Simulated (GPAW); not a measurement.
**SiC (F-43m): refractive index against wavelength**

The refractive index of SiC (F-43m) below the direct gap (4.54 eV on the mesh) is read from one computed spectrum, n = √(Re ε).

Symmetry: F-43m, No. 216, cubic system. The conventional cell has a = 4.358 Å, b = 4.358 Å, c = 4.358 Å, α = 90.00°, β = 90.00°, γ = 90.00°. Around Si on site a lie 4 C at 1.89 Å. Around C on site c lie 4 Si at 1.89 Å.

Method: GPAW 26.7.0, PBE, RPA, k-mesh 14×14×14, local fields up to 50 eV, Lorentzian half width 0.15 eV.

Launch of the response step: `OMP_NUM_THREADS=1 python df.py`. The run took 12 s, its band step included, on 1 thread of AMD EPYC 9R14 (Zen 4) (shared host).

```
wavelength (nm)  photon energy E (eV)       n
           1064                 1.165  2.6207
            850                 1.459  2.6376
            700                 1.771  2.6605
            633                 1.959  2.6770
            532                 2.331  2.7165
            450                 2.755  2.7748
            405                 3.061       ?
```

In the single-oscillator model n² − 1 = E₀E_d/(E₀² − E²), so 1/(n² − 1) = E₀/E_d − E²/(E₀E_d) is linear in E².

Working, on the rows shown:

| x = E² (eV²) | y = 1/(n² − 1) |
| --- | --- |
| 1.35784 | 0.170414 |
| 2.12762 | 0.167872 |
| 3.13716 | 0.164521 |
| 3.83641 | 0.162171 |
| 5.43137 | 0.156755 |
| 7.59115 | 0.149265 |

Means: x̄ = 3.9136, ȳ = 0.16183. Σ(x − x̄)(y − ȳ) = -0.08876, Σ(x − x̄)² = 26.16. Slope = -0.08876 / 26.16 = -0.003393; intercept = ȳ − slope · x̄ = 0.17511. Turned back into n, the line misses the rows shown by at most 0.00073.

Problem. Predict the last column of the withheld row from the fit.

Solution. At x = 9.3718 the line gives y = 0.14331, that is 2.8245. The run gave 2.8279, so the extrapolation is off by 0.0034, 1.6 % of the range in the table.

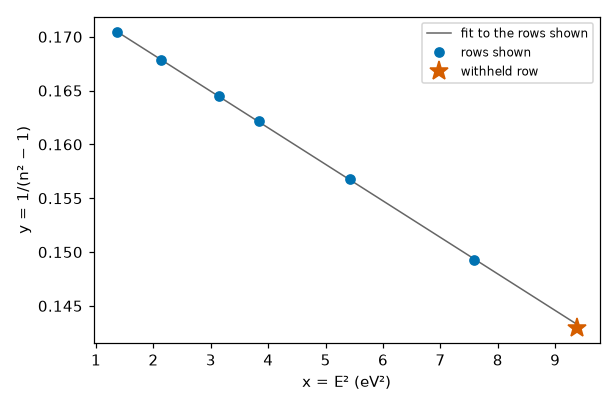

Refitted with all rows, the slope is -0.003429 and the intercept 0.17522. These give E₀ = √(intercept/−slope) = 7.15 eV and E_d = E₀/intercept = 40.8 eV; E₀ is 1.6 times the direct gap. The electronic limit at long wavelengths, without lattice vibrations, is n = √(1 + 1/intercept) = 2.590. Excitons are left out; PBE gaps are as a rule too small. The values come from a sum over the points of one k-mesh and carry its error, which grows as the direct gap shrinks. The local-field cutoff holds few shells of reciprocal vectors for this small cell, so ε∞ can read a few per cent high.

[Logs are printed without paths, hosts, clocks, repeated set-up lines and the standing remarks that a program may print on its own settings, such as how far it seeks lower states.]
